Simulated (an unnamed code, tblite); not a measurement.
**The cluster Li₃N₂−: spin-state energies by level**

Aim: set other spin states of the cluster Li₃N₂− against its singlet, on many levels of theory.

The runs use the unnamed code, Gaussian basis; as each input shows.

Levels to be run: triplet, relaxed (GFN2-xTB, PBE0-D4/def2-TZVPD, PBE-D4/def2-TZVPD, r2SCAN-D4/def2-TZVPD, r2SCANh-D4/def2-TZVPD, HSE06-D4/def2-TZVPD, ωB97X-V/def2-TZVPD, B3LYP-D4/def2-TZVPD, BHLYP-D4/def2-TZVPD, HF/STO-3G, CCSD(T)/def2-TZVPPD, MP2/def2-TZVPD, RPA/def2-TZVPD); quintet, relaxed (GFN1-xTB, GFN2-xTB, PBE0-D4/def2-TZVPD, PBE-D4/def2-TZVPD, r2SCAN-D4/def2-TZVPD, r2SCANh-D4/def2-TZVPD, HSE06-D4/def2-TZVPD, ωB97X-V/def2-TZVPD, B3LYP-D4/def2-TZVPD, BHLYP-D4/def2-TZVPD, HF/STO-3G, CCSD(T)/def2-TZVPPD, MP2/def2-TZVPD, RPA/def2-TZVPD); broken-symmetry singlet, at the geometry of the singlet (PBE0-D4/def2-TZVPD, PBE-D4/def2-TZVPD, r2SCAN-D4/def2-TZVPD); the singlet's energies come from earlier runs.

1 further run of the same task is left out (set aside as unsound or not needed). Runs told in other sessions of the task aren't counted.

## 1. The structure

The geometry is that of the singlet, from an earlier relaxation (B3LYP-D4/def2-TZVPD). At that level it is the lowest of the isomers that a small search found.

5 atoms, charge -1, spin multiplicity 1.

Atoms are counted from 1 here; the program's logs count them from 0.

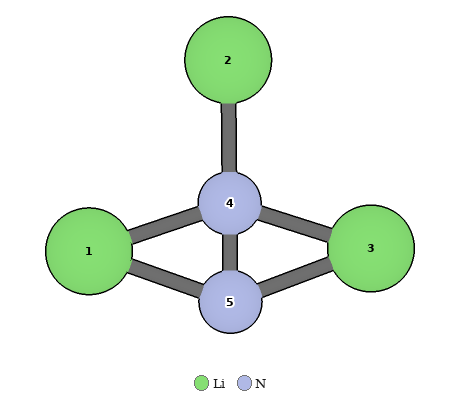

The geometry (lithium green, nitrogen light blue); atoms are numbered from 1 in the order of the file.

The ion is computed in the gas phase, without counter-ions or solvent.

## 2. Relaxing the triplet

The input, in.yaml:

```yaml
crystal:
  periodic: [false, false, false]
  atoms:
    - {symbol: Li, position_ang: [0.148436, 1.782307, -0.426585]}
    - {symbol: Li, position_ang: [1.780164, -0.532720, 0.471181]}
    - {symbol: Li, position_ang: [-1.007463, -1.525445, 0.198057]}
    - {symbol: N, position_ang: [0.112179, -0.033721, 0.029870]}
    - {symbol: N, position_ang: [-1.033295, 0.309580, -0.272533]}
basis:
  gaussian: {orbitals: def2-TZVPD}
total_charge: -1
magnetization: {spin_polarized: true, initial_magnetization: 2}
hamiltonian: {xc: {name: B3LYP}, dispersion: d4}
scf: {lower_state_search: "off"}
output: {orbitals: {seedname: orbitals}}
relax: {f_tol: 0.02, max_steps: 100}
```

The run is started by

```sh
> dft run in.yaml --threads 4 --pin off --events-out ev --progress --plain --max-ram 3916MiB
```

The program printed, shortened:

```text
Functional definition: B3LYP
  name "B3LYP"
  cite "Stephens, Devlin, Chabalowski & Frisch, J. Phys. Chem. 98, 11623 (1994) doi:10.1021/j100096a001"
  cite "Becke, Phys. Rev. A 38, 3098 (1988) doi:10.1103/PhysRevA.38.3098"
  cite "Lee, Yang & Parr, Phys. Rev. B 37, 785 (1988) doi:10.1103/PhysRevB.37.785"
  cite "Vosko, Wilk & Nusair, Can. J. Phys. 58, 1200 (1980) doi:10.1139/p80-159"
[...]
853 factors; their error is unknown
[...]
mean field -3595.45158289 eV, -132.1304085868 hartree, gradient 6.2e-6 eV, S^2 2.850252; 0 other end points of the search recorded, 0 dependent functions left out
[...]
reference -3595.45177973 eV, -132.1304158203 hartree; 13, 11 occupied and 112, 114 virtual orbitals, 853 factors
[...]
Total energy: -3595.72809007 eV, -132.1405700381 hartree
Atom 0 at     0.184629     1.547591    -0.840963 Å, force    -0.002021    -0.003944    -0.000753 eV/Å
Atom 1 at     1.740831    -0.516602     0.512315 Å, force    -0.003206    -0.000611    -0.001586 eV/Å
Atom 2 at    -0.888201    -1.503516    -0.266324 Å, force     0.004393     0.002292    -0.001708 eV/Å
Atom 3 at     0.071228     0.072510     0.423285 Å, force     0.017183    -0.005963     0.007818 eV/Å
Atom 4 at    -1.108466     0.400018     0.171677 Å, force    -0.016348     0.008226    -0.003771 eV/Å
Dipole moment:    -0.635498     0.337462     0.469844 e Å
Checks for a lower state left out: stability, starts, cluster_reference, orbital_swaps, neighbouring_geometries, increment
```

It took 25 s on 4 threads of Arm Neoverse V2, shared host.

Step by step: (the energy doesn't fall at every step)

| step | energy from step 1 (eV) | largest force component (eV/Å) |
| --- | --- | --- |
| 1 | 0.0000 | 1.7154 |
| 2 | -0.0360 | 0.7600 |
| 3 | -0.0546 | 0.0681 |
| 4 | -0.0555 | 0.0625 |
| 5 | -0.0560 | 0.0345 |
| 6 | -0.0562 | 0.0058 |
| 7 | -0.0564 | 0.0094 |
| 8 | -0.0571 | 0.0152 |
| 9 | -0.0598 | 0.0308 |
| 10 | -0.0694 | 0.1089 |
| 11 | -0.0836 | 0.2554 |
| 12 | -0.1080 | 0.2919 |
| 13 | -0.0993 | 0.5517 |
| 14 | -0.1127 | 0.0797 |
| 15 | -0.1157 | 0.0946 |
| 16 | -0.1183 | 0.1689 |
| 17 | -0.1190 | 0.0775 |
| 18 | -0.1197 | 0.0534 |
| 19 | -0.1196 | 0.0252 |
| 20 | -0.1198 | 0.0172 |

The force was under the threshold of 0.02 eV/Å already at step 6, but the program went on to step 20.

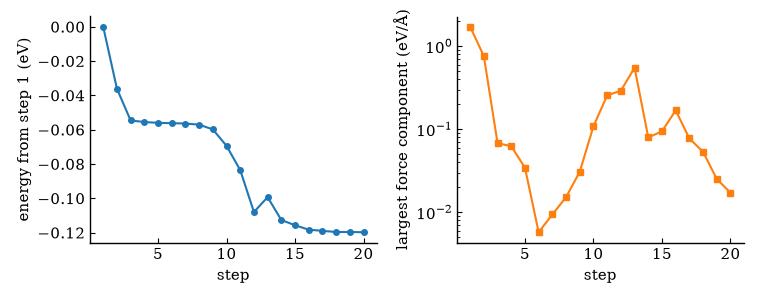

Energy and largest force along the relaxation.

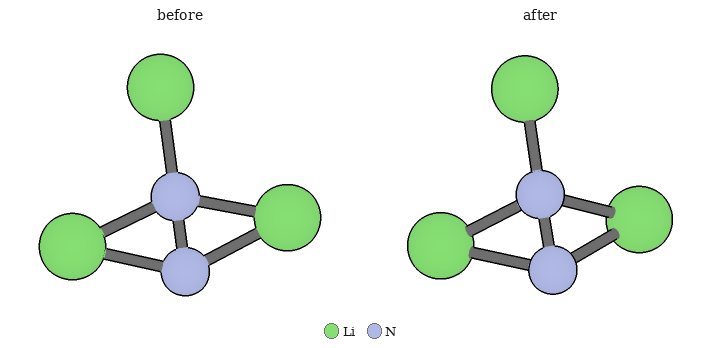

The geometry before (left) and after (right).

Distances of close pairs at the start and the end, largest changes first:

| bond | before (Å) | after (Å) | change (Å) |
| --- | --- | --- | --- |
| Li1–N5 | 1.895 | 2.004 | +0.109 |
| Li3–N4 | 1.873 | 1.970 | +0.097 |
| Li1–N4 | 1.873 | 1.946 | +0.073 |
| Li3–N5 | 1.895 | 1.966 | +0.071 |
| Li2–N4 | 1.796 | 1.773 | -0.023 |
| N4–N5 | 1.233 | 1.250 | +0.016 |

## 3. Triplet, GFN2-xTB

Tight binding, by tblite at 300 K electronic temperature and without a spin-polarisation term:

```python
tblite.interface.Calculator('GFN2-xTB', numbers, positions, charge=-1, uhf=2).singlepoint()
```

Energy -180.3060 eV.

## 4. Triplet, PBE0-D4/def2-TZVPD

start.molden holds the orbitals of an earlier run on this state, given as this run's starting guess.

The input, in.yaml:

```yaml
crystal:
  periodic: [false, false, false]
  atoms:
    - {symbol: Li, position_ang: [0.184629, 1.547591, -0.840963]}
    - {symbol: Li, position_ang: [1.740831, -0.516602, 0.512315]}
    - {symbol: Li, position_ang: [-0.888201, -1.503516, -0.266324]}
    - {symbol: N, position_ang: [0.071228, 0.072510, 0.423285]}
    - {symbol: N, position_ang: [-1.108466, 0.400018, 0.171677]}
basis:
  gaussian: {orbitals: def2-TZVPD, initial_orbitals: start.molden}
total_charge: -1
magnetization: {spin_polarized: true, initial_magnetization: 2}
hamiltonian: {xc: pbe0, dispersion: d4}
output: {orbitals: {seedname: orbitals}}
```

Same command.

The program printed, shortened:

```text
Functional definition: PBE0
  name "PBE0"
  cite "Adamo & Barone, J. Chem. Phys. 110, 6158 (1999) doi:10.1063/1.478522"
  cite "Perdew, Burke & Ernzerhof, Phys. Rev. Lett. 77, 3865 (1996) doi:10.1103/PhysRevLett.77.3865"
  parent pbe
[...]
853 factors; their error is unknown
[...]
mean field -3589.99417662 eV, -131.9298526052 hartree, gradient 8.0e-6 eV, S^2 2.784138; 13 other end points of the search recorded, 0 dependent functions left out
reference -3589.99420835 eV, -131.9298537714 hartree; 13, 11 occupied and 112, 114 virtual orbitals, 853 factors
Total energy: -3590.07144253 eV, -131.9326920751 hartree
```

It took 11 s on 4 threads of Arm Neoverse V2, shared host.

HOMO 0.23 eV, LUMO 1.55 eV (over both spins); ⟨S²⟩ 2.784 (pure: 2.00); the next solution that the search met lies 0.008 eV higher. Doubts: spin contamination, highest occupied level lies above zero.

## 5. Triplet, PBE-D4/def2-TZVPD

Edit in.yaml of step 4 so:

```diff
@@ -12,3 +12,4 @@
 magnetization: {spin_polarized: true, initial_magnetization: 2}
-hamiltonian: {xc: pbe0, dispersion: d4}
+hamiltonian: {xc: pbe, dispersion: d4}
+scf: {omitted_lower_state_checks: [starts]}
 output: {orbitals: {seedname: orbitals}}
```

The command is unchanged.

The program printed, shortened:

```text
Functional definition: PBE
  name "PBE"
  cite "Perdew, Burke & Ernzerhof, Phys. Rev. Lett. 77, 3865 (1996) doi:10.1103/PhysRevLett.77.3865"
  parent pbe
[...]
853 factors; their error is unknown
[...]
mean field -3589.98917458 eV, -131.9296687836 hartree, gradient 5.2e-6 eV, S^2 2.690584; 0 other end points of the search recorded, 0 dependent functions left out
reference -3589.98921564 eV, -131.9296702928 hartree; 13, 11 occupied and 112, 114 virtual orbitals, 853 factors
Total energy: -3590.08233000 eV, -131.9330921821 hartree
Checks for a lower state left out: starts
```

Run time: 1.7 s. Hardware: 4 threads of Arm Neoverse V2, shared host.

HOMO 0.85 eV, LUMO 1.18 eV (over both spins); ⟨S²⟩ 2.691 (pure: 2.00). Doubts: spin contamination, highest occupied level lies above zero.

## 6. Triplet, r2SCAN-D4/def2-TZVPD

Edit in.yaml of step 5 so:

```diff
@@ -12,3 +12,3 @@
 magnetization: {spin_polarized: true, initial_magnetization: 2}
-hamiltonian: {xc: pbe, dispersion: d4}
+hamiltonian: {xc: r2scan, dispersion: d4}
 scf: {omitted_lower_state_checks: [starts]}
```

Launched as before.

The program printed, shortened:

```text
Functional definition: r2SCAN
  name "r2SCAN"
  cite "Furness, Kaplan, Ning, Perdew & Sun, J. Phys. Chem. Lett. 11, 8208 (2020) doi:10.1021/acs.jpclett.0c02405"
  cite "Furness, Kaplan, Ning, Perdew & Sun, J. Phys. Chem. Lett. 11, 9248 (2020) doi:10.1021/acs.jpclett.0c03077"
  parent r2scan
[...]
853 factors; their error is unknown
[...]
mean field -3593.13358282 eV, -132.0452236553 hartree, gradient 5.0e-6 eV, S^2 2.735563; 0 other end points of the search recorded, 0 dependent functions left out
reference -3593.13366322 eV, -132.0452266098 hartree; 13, 11 occupied and 112, 114 virtual orbitals, 853 factors
Total energy: -3593.15272873 eV, -132.0459272546 hartree
Checks for a lower state left out: starts
```

It took 3.6 s on 4 threads of Arm Neoverse V2, shared host.

From the report: HOMO 0.71 eV, LUMO 1.26 eV (over both spins); ⟨S²⟩ 2.736 (pure: 2.00). Doubts: spin contamination, highest occupied level lies above zero.

## 7. Triplet, r2SCANh-D4/def2-TZVPD

Edit in.yaml of step 6 so:

```diff
@@ -12,3 +12,3 @@
 magnetization: {spin_polarized: true, initial_magnetization: 2}
-hamiltonian: {xc: r2scan, dispersion: d4}
+hamiltonian: {xc: {name: r2SCANh}, dispersion: d4}
 scf: {omitted_lower_state_checks: [starts]}
```

Same command.

The program printed, shortened:

```text
Functional definition: r2SCANh
  name "r2SCANh"
  cite "Bursch, Neugebauer, Ehlert & Grimme, J. Chem. Phys. 156, 134105 (2022) doi:10.1063/5.0086040"
  cite "Furness, Kaplan, Ning, Perdew & Sun, J. Phys. Chem. Lett. 11, 8208 (2020) doi:10.1021/acs.jpclett.0c02405"
  cite "Furness, Kaplan, Ning, Perdew & Sun, J. Phys. Chem. Lett. 11, 9248 (2020) doi:10.1021/acs.jpclett.0c03077"
  parent r2scan
[...]
853 factors; their error is unknown
[...]
mean field -3592.83555584 eV, -132.0342713657 hartree, gradient 8.8e-6 eV, S^2 2.749947; 0 other end points of the search recorded, 0 dependent functions left out
reference -3592.83562789 eV, -132.0342740134 hartree; 13, 11 occupied and 112, 114 virtual orbitals, 853 factors
Total energy: -3592.85644596 eV, -132.0350390636 hartree
Checks for a lower state left out: starts
```

Run time: 3.6 s. Hardware: 4 threads of Arm Neoverse V2, shared host.

From the report: HOMO 0.48 eV, LUMO 1.40 eV (over both spins); ⟨S²⟩ 2.750 (pure: 2.00). Doubts: spin contamination, highest occupied level lies above zero.

## 8. Triplet, HSE06-D4/def2-TZVPD

Edit in.yaml of step 7 so:

```diff
@@ -12,3 +12,3 @@
 magnetization: {spin_polarized: true, initial_magnetization: 2}
-hamiltonian: {xc: {name: r2SCANh}, dispersion: d4}
+hamiltonian: {xc: hse06, dispersion: d4}
 scf: {omitted_lower_state_checks: [starts]}
```

Launched as before.

The program printed, shortened:

```text
Functional definition: HSE06
  name "HSE06"
  cite "Heyd, Scuseria & Ernzerhof, J. Chem. Phys. 118, 8207 (2003) doi:10.1063/1.1564060"
  cite "Krukau, Vydrov, Izmaylov & Scuseria, J. Chem. Phys. 125, 224106 (2006) doi:10.1063/1.2404663"
  cite "Heyd & Scuseria, J. Chem. Phys. 120, 7274 (2004) doi:10.1063/1.1668634"
  cite "Ernzerhof & Perdew, J. Chem. Phys. 109, 3313 (1998) doi:10.1063/1.476928"
[...]
853 factors; their error is unknown
134 factors; integrals over basis functions are off by at most 7.8e-6 eV
[...]
mean field -3589.78257779 eV, -131.9220764916 hartree, gradient 5.2e-6 eV, S^2 2.766095; 0 other end points of the search recorded, 0 dependent functions left out
reference -3589.78261972 eV, -131.9220780326 hartree; 13, 11 occupied and 112, 114 virtual orbitals, 853 factors
Total energy: -3589.85502565 eV, -131.9247389015 hartree
Checks for a lower state left out: starts
```

Wall time 2 s (4 threads of Arm Neoverse V2, shared host).

Report: HOMO 0.57 eV, LUMO 1.27 eV (over both spins); ⟨S²⟩ 2.766 (pure: 2.00). Doubts: spin contamination, highest occupied level lies above zero.

## 9. Triplet, ωB97X-V/def2-TZVPD

Edit in.yaml of step 8 so:

```diff
@@ -12,3 +12,3 @@
 magnetization: {spin_polarized: true, initial_magnetization: 2}
-hamiltonian: {xc: hse06, dispersion: d4}
+hamiltonian: {xc: {name: wB97X-V}}
 scf: {omitted_lower_state_checks: [starts]}
```

Launched as before.

The program printed, shortened:

```text
Functional definition: wB97X-V
  name "wB97X-V"
  cite "Mardirossian & Head-Gordon, Phys. Chem. Chem. Phys. 16, 9904 (2014) doi:10.1039/C3CP54374A"
  cite "Becke, J. Chem. Phys. 107, 8554 (1997) doi:10.1063/1.475007"
  cite "Vydrov & Van Voorhis, J. Chem. Phys. 133, 244103 (2010) doi:10.1063/1.3521275"
[...]
      + integral(e_c_pw_opposite_spin*poly(b97_u_opposite, cos0, cos1)) + vv10(b, c)
[...]
853 factors; their error is unknown
333 factors; integrals over basis functions are off by at most 2.9e-5 eV
[...]
mean field -3593.08706025 eV, -132.0435139824 hartree, gradient 6.6e-6 eV, S^2 2.865269; 0 other end points of the search recorded, 0 dependent functions left out
reference -3593.08706239 eV, -132.0435140608 hartree; 13, 11 occupied and 112, 114 virtual orbitals, 853 factors
Total energy: -3593.08706239 eV, -132.0435140608 hartree
Checks for a lower state left out: starts
```

Wall time 13 s (4 threads of Arm Neoverse V2, shared host).

From the report: HOMO -0.94 eV, LUMO 2.62 eV (over both spins); ⟨S²⟩ 2.865 (pure: 2.00). Doubts: spin contamination.

## 10. Triplet, B3LYP-D4/def2-TZVPD

Edit in.yaml of step 9 so:

```diff
@@ -12,3 +12,3 @@
 magnetization: {spin_polarized: true, initial_magnetization: 2}
-hamiltonian: {xc: {name: wB97X-V}}
+hamiltonian: {xc: {name: B3LYP}, dispersion: d4}
 scf: {omitted_lower_state_checks: [starts]}
```

The command is unchanged.

The program printed, shortened:

```text
Functional definition: B3LYP
  name "B3LYP"
  cite "Stephens, Devlin, Chabalowski & Frisch, J. Phys. Chem. 98, 11623 (1994) doi:10.1021/j100096a001"
  cite "Becke, Phys. Rev. A 38, 3098 (1988) doi:10.1103/PhysRevA.38.3098"
  cite "Lee, Yang & Parr, Phys. Rev. B 37, 785 (1988) doi:10.1103/PhysRevB.37.785"
  cite "Vosko, Wilk & Nusair, Can. J. Phys. 58, 1200 (1980) doi:10.1139/p80-159"
[...]
853 factors; their error is unknown
[...]
mean field -3595.57315744 eV, -132.1348763690 hartree, gradient 8.8e-6 eV, S^2 2.745864; 0 other end points of the search recorded, 0 dependent functions left out
reference -3595.57334576 eV, -132.1348832896 hartree; 13, 11 occupied and 112, 114 virtual orbitals, 853 factors
Total energy: -3595.72809085 eV, -132.1405700666 hartree
Checks for a lower state left out: starts
```

Run time: 1.9 s. Hardware: 4 threads of Arm Neoverse V2, shared host.

HOMO 0.42 eV, LUMO 1.50 eV (over both spins); ⟨S²⟩ 2.746 (pure: 2.00). Doubts: spin contamination, highest occupied level lies above zero.

## 11. Triplet, BHLYP-D4/def2-TZVPD

Edit in.yaml of step 10 so:

```diff
@@ -12,3 +12,3 @@
 magnetization: {spin_polarized: true, initial_magnetization: 2}
-hamiltonian: {xc: {name: B3LYP}, dispersion: d4}
+hamiltonian: {xc: {name: BHLYP}, dispersion: d4}
 scf: {omitted_lower_state_checks: [starts]}
```

Launched as before.

The program printed, shortened:

```text
Functional definition: BHLYP
  name "BHLYP"
  cite "Becke, J. Chem. Phys. 98, 1372 (1993) doi:10.1063/1.464304"
  cite "Becke, Phys. Rev. A 38, 3098 (1988) doi:10.1103/PhysRevA.38.3098"
  cite "Lee, Yang & Parr, Phys. Rev. B 37, 785 (1988) doi:10.1103/PhysRevB.37.785"
[...]
881 factors; their error is unknown
[...]
mean field -3592.84889608 eV, -132.0347616104 hartree, gradient 1.4e-5 eV, S^2 2.826297; 0 other end points of the search recorded, 0 dependent functions left out
reference -3592.84902396 eV, -132.0347663099 hartree; 13, 11 occupied and 112, 114 virtual orbitals, 881 factors
Total energy: -3592.97765870 eV, -132.0394935496 hartree
Checks for a lower state left out: starts
```

Wall time 1.7 s (4 threads of Arm Neoverse V2, shared host).

HOMO -0.01 eV, LUMO 2.00 eV (over both spins); ⟨S²⟩ 2.826 (pure: 2.00). Doubts: spin contamination.

## 12. Triplet, HF/STO-3G

Edit in.yaml of step 11 so:

```diff
@@ -9,6 +9,6 @@
 basis:
-  gaussian: {orbitals: def2-TZVPD, initial_orbitals: start.molden}
+  gaussian: {orbitals: STO-3G}
 total_charge: -1
 magnetization: {spin_polarized: true, initial_magnetization: 2}
-hamiltonian: {xc: {name: BHLYP}, dispersion: d4}
+hamiltonian: {xc: hf}
 scf: {omitted_lower_state_checks: [starts]}
```

Launched as before.

The program printed, shortened:

```text
Functional definition: HF
  name "HF"
  cite "Fock, Z. Phys. 61, 126 (1930) doi:10.1007/BF01340294"
  parent pbe
[...]
323 factors; integrals over basis functions are off by at most 5.6e-4 eV
[...]
mean field -3523.33755789 eV, -129.4802670484 hartree, gradient 1.7e-5 eV, S^2 3.240066; 0 other end points of the search recorded, 0 dependent functions left out
reference -3523.33755789 eV, -129.4802670484 hartree; 13, 11 occupied and 12, 14 virtual orbitals, 323 factors
Total energy: -3523.33755789 eV, -129.4802670484 hartree
Checks for a lower state left out: starts
```

Wall time 0.1 s (4 threads of Arm Neoverse V2, shared host).

From the report: HOMO -0.08 eV, LUMO 6.58 eV (over both spins); ⟨S²⟩ 3.240 (pure: 2.00). Doubts: spin contamination.

## 13. Triplet, CCSD(T)/def2-TZVPPD

Edit in.yaml of step 12 so:

```diff
@@ -9,7 +9,7 @@
 basis:
-  gaussian: {orbitals: STO-3G}
+  gaussian: {orbitals: "def2-TZVPPD.json", initial_orbitals: start.molden}
 total_charge: -1
 magnetization: {spin_polarized: true, initial_magnetization: 2}
-hamiltonian: {xc: hf}
-scf: {omitted_lower_state_checks: [starts]}
+correlation: {method: ccsd_t}
+scf: {omitted_lower_state_checks: [starts, cluster_reference]}
 output: {orbitals: {seedname: orbitals}}
```

The command is unchanged.

The program printed, shortened:

```text
Functional definition: HF
  name "HF"
  cite "Fock, Z. Phys. 61, 126 (1930) doi:10.1007/BF01340294"
  parent pbe
[...]
1023 factors; integrals over basis functions are off by at most 5.2e-4 eV
[...]
mean field -3572.75246966 eV, -131.2962315614 hartree, gradient 4.6e-6 eV, S^2 2.987413; 0 other end points of the search recorded, 0 dependent functions left out
[...]
reference -3572.75246966 eV, -131.2962315614 hartree; 11, 9 occupied and 127, 129 virtual orbitals, 1023 factors
second order -13.64228449 eV of doubles, -0.00000000 eV of singles
cycle   1  -13.69477865 eV  change   -5.2e-2 eV  update   1.2e-1
[...]
cycle  24  -14.28899659 eV  change   -1.7e-6 eV  update   1.6e-5
perturbative correction -0.64155365 eV, -0.0235766617 hartree
Total energy: -3587.68301990 eV, -131.8449191625 hartree
Checks for a lower state left out: starts, cluster_reference
```

Run time: 48 s. Hardware: 4 threads of Arm Neoverse V2, shared host; peak memory 2 GiB.

From the report: Hartree-Fock HOMO -0.92 eV, LUMO 2.69 eV (over both spins); ⟨S²⟩ 2.987 (pure: 2.00); T1 0.045. Doubts: large T1 diagnostic, spin contamination.

## 14. Triplet, MP2/def2-TZVPD

Edit in.yaml of step 13 so:

```diff
@@ -9,7 +9,7 @@
 basis:
-  gaussian: {orbitals: "def2-TZVPPD.json", initial_orbitals: start.molden}
+  gaussian: {orbitals: def2-TZVPD, initial_orbitals: start.molden}
 total_charge: -1
 magnetization: {spin_polarized: true, initial_magnetization: 2}
-correlation: {method: ccsd_t}
-scf: {omitted_lower_state_checks: [starts, cluster_reference]}
+correlation: {method: mp2}
+scf: {omitted_lower_state_checks: [starts]}
 output: {orbitals: {seedname: orbitals}}
```

Launched as before.

The program printed, shortened:

```text
Functional definition: HF
  name "HF"
  cite "Fock, Z. Phys. 61, 126 (1930) doi:10.1007/BF01340294"
  parent pbe
[...]
1044 factors; integrals over basis functions are off by at most 5.1e-4 eV
[...]
mean field -3572.72919134 eV, -131.2953760990 hartree, gradient 1.6e-6 eV, S^2 2.988066; 0 other end points of the search recorded, 0 dependent functions left out
2 core orbitals not correlated: weight in the atoms' cores, before any rotation towards them, 1.000 or more for the frozen orbitals, at most 0.000 for the correlated occupied ones
reference -3572.72919134 eV, -131.2953760990 hartree; 11, 9 occupied and 112, 114 virtual orbitals, 1044 factors
second order -13.59795787 eV of doubles, -0.00000000 eV of singles
Total energy: -3586.32714921 eV, -131.7950918336 hartree
Checks for a lower state left out: starts
```

Run time: 0.8 s. Hardware: 4 threads of Arm Neoverse V2, shared host.

Report: Hartree-Fock HOMO -0.91 eV, LUMO 2.69 eV (over both spins); ⟨S²⟩ 2.988 (pure: 2.00). Doubts: spin contamination.

## 15. Triplet, RPA/def2-TZVPD

Edit in.yaml of step 14 so:

```diff
@@ -12,4 +12,4 @@
 magnetization: {spin_polarized: true, initial_magnetization: 2}
-correlation: {method: mp2}
+hamiltonian: {xc: pbe}
+correlation: {method: rpa}
 scf: {omitted_lower_state_checks: [starts]}
-output: {orbitals: {seedname: orbitals}}
```

The command is unchanged.

The program printed, shortened:

```text
Functional definition: PBE
  name "PBE"
  cite "Perdew, Burke & Ernzerhof, Phys. Rev. Lett. 77, 3865 (1996) doi:10.1103/PhysRevLett.77.3865"
  parent pbe
[...]
1044 factors; integrals over basis functions are off by at most 5.1e-4 eV
[...]
mean field -3589.98916918 eV, -131.9296685851 hartree, gradient 4.0e-6 eV, S^2 2.690584; 0 other end points of the search recorded, 0 dependent functions left out
2 core orbitals not correlated: weight in the atoms' cores, before any rotation towards them, 1.000 or more for the frozen orbitals, at most 0.000 for the correlated occupied ones
reference -3571.41067175 eV, -131.2469213977 hartree; 11, 9 occupied and 112, 114 virtual orbitals, 1044 factors
Total energy: -3595.52224939 eV, -132.1330055326 hartree
Checks for a lower state left out: starts
```

It took 2.5 s on 4 threads of Arm Neoverse V2, shared host.

Report: ⟨S²⟩ 2.691 (pure: 2.00). Doubts: spin contamination.

[end of part 1 of 3]
